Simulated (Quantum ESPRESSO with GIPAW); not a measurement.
# Why F(1) and F(2) differ in the NMR of GeF₂

GeF₂ (space group Pnma, No. 62). Shieldings were computed by the GIPAW method with PBEsol in Quantum ESPRESSO, after the atoms had been relaxed in the given cell. The method adds up four parts: the currents of the core electrons, of the valence electrons as smooth waves, and two corrections for what these waves miss close to the nucleus, one diamagnetic and one paramagnetic.

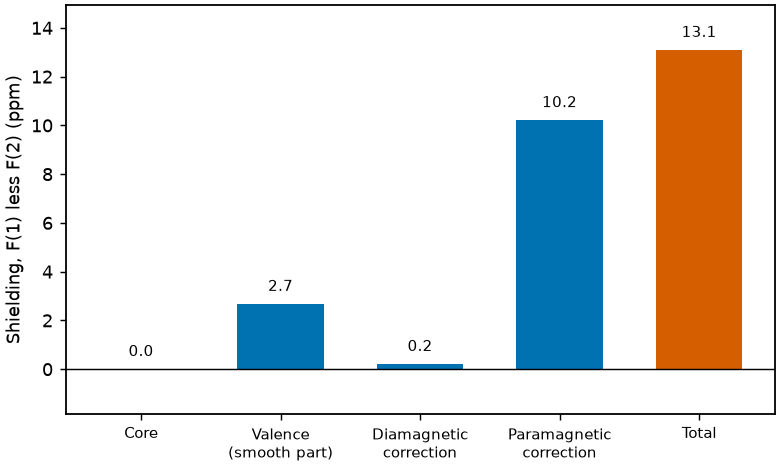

| site | neighbours | core | valence | diamagnetic corr. | paramagnetic corr. | shielding (ppm) |
| --- | --- | --- | --- | --- | --- | --- |
| F(2) | one Ge at 1.83 Å | 305.8 | 62.5 | 42.6 | −270.7 | 140.2 |
| F(1) | two Ge at 1.97 Å | 305.8 | 65.2 | 42.8 | −260.5 | 153.3 |

F(1) is shielded by 13.1 ppm more than F(2). Most of this, 10.2 ppm, comes from the paramagnetic correction. The core, though it shields strongly, is taken from the free atom and drops out of the difference. Paramagnetic currents need empty states that the field can mix in, so they answer to bonding far more than diamagnetic ones do. The structure is taken as given: this run doesn't tell whether it is the form that the compound takes at room conditions.

Measured cost of this study's runs, whether or not they are used above (PBEsol, GeF2, 12 atoms, k-mesh 2×4×4, cutoff 55 Ry), all on 4 MPI ranks of AMD EPYC 9R45 (Zen 5), shared host:

| program | run | wall time |
| --- | --- | --- |
| Quantum ESPRESSO's pw.x | SCF | 18 s |
| Quantum ESPRESSO's gipaw.x | NMR shieldings | 2.6 min |

Each time is that of one step. Some steps read the files of earlier runs, which need not all be listed here.

[This study's Quantum ESPRESSO runs used a patched development version (8.0dev).]
